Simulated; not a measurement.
The input:

```
crystal:
  lattice:
    - [6.8776620738, -3.9709574031, -0.002190861]
    - [6.8776620738, 3.9709574031, -0.002190861]
    - [-6.8729590091, 0.0, 7.091759888]
  atoms:
    - { symbol: Zr, position: [0.5, 0.5, 0.0] }
    - { symbol: Zr, position: [0.5, 0.0, 0.0] }
    - { symbol: Zr, position: [0.0, 0.5, 0.0] }
    - { symbol: Hf, position: [0.0, 0.0, 0.0] }
    - { symbol: Te, position: [0.2063009399, 0.2063009399, 0.7458664995] }
    - { symbol: Te, position: [0.7079696279, 0.7079696279, 0.7470677127] }
    - { symbol: Te, position: [0.7079803464, 0.204788172, 0.7470579019] }
    - { symbol: Te, position: [0.204788172, 0.7079803464, 0.7470579019] }
    - { symbol: Te, position: [0.2920196536, 0.795211828, 0.2529420981] }
    - { symbol: Te, position: [0.795211828, 0.2920196536, 0.2529420981] }
    - { symbol: Te, position: [0.7936990601, 0.7936990601, 0.2541335005] }
    - { symbol: Te, position: [0.2920303721, 0.2920303721, 0.2529322873] }
basis:
  ecutwfc: 420
kpoints:
  mp_grid: { grid: [6, 6, 6] }
  band_path:
    path:
      - [[0.0, 0.0, 0.0], [-0.41171487, 0.41171487, 0.0]]
      - [[-0.58828513, -0.41171487, 0.0], [-0.5, -0.5, 0.0], [0.0, 0.0, 0.0], [-0.5, -0.5, 0.5], [-0.74509242, -0.25490758, 0.5]]
      - [[-0.25490758, 0.25490758, 0.5], [0.0, 0.0, 0.5], [0.0, 0.0, 0.0]]
      - [[-0.5, 0.0, 0.5], [0.0, 0.0, 0.0], [-0.5, 0.0, 0.0]]
    npoints: 10
hamiltonian:
  xc: pbe
scf:
  occupations: { method: gaussian, width: 0.1 }
  n_extra_bands: 30
output:
  forces: true
  stress: true
  eigenvalues: true
  populations: true
  dos: { projected: true, de: 0.02, nscf_kmesh: { grid: [8, 8, 8] } }
  bader: false
  write_density: true
  write_potential: true
  elf: true
  volumetric_format: npy
```

Run as:
```bash
dft run input.yaml --threads 4 --pin off --max-ram 8192MiB --backend cpu --events-out ev --progress --plain --runs-dir out
```

What does the calculation give for the electronic structure? The path is Γ–C|C2–Y2–Γ–M2–D|D2–A–Γ|L2–Γ–V2.

A metal: bands cross the Fermi level along this path. The last band that the electron count would fill rises to 0.11 eV above the Fermi level between Y2 and Γ, leaving holes there, and the next band dips to 0.07 eV below it between L2 and Γ, holding electrons: an overlap of 0.17 eV, small enough to call it a semimetal. At Γ the nearest levels lie 0.17 eV below and 0.07 eV above the Fermi level. The density of states at the Fermi level isn't well fixed here: it changes fast, and within 0.3 eV it runs from 1.6 to 6.2 per eV and cell.

The structure is an invented one, so it need not be a known or stable phase. Spin-orbit coupling is left out, which matters for Hf.

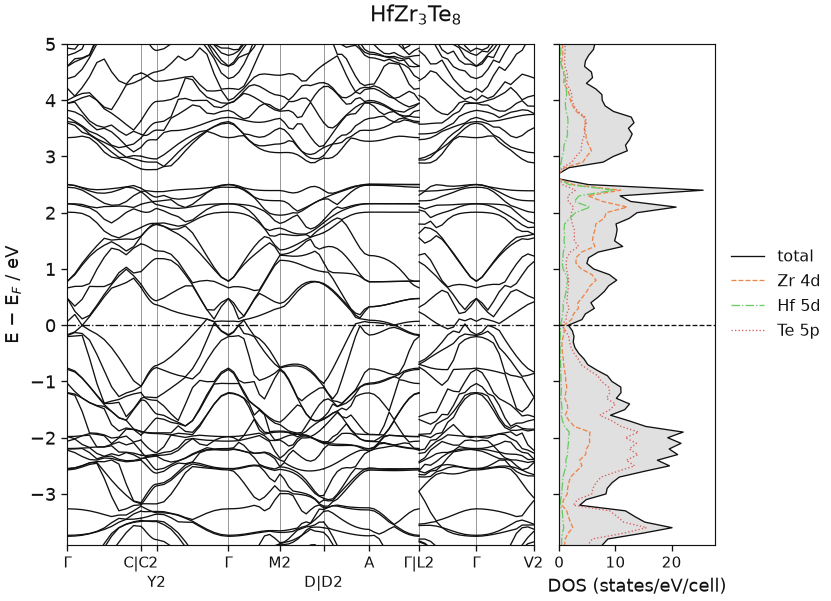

Band structure and density of states. Energies are counted from the Fermi level. The partial curves are projected on Löwdin-orthogonalised atomic shells.

Cost: the PBE single point behind this (12 atoms in its input) took 5.3 min on 4 threads of Intel Xeon at 2.5 GHz (Skylake/Cascade Lake), with a peak memory of 4.6 GiB. The host was shared, so the time is rough. The program was a development build.
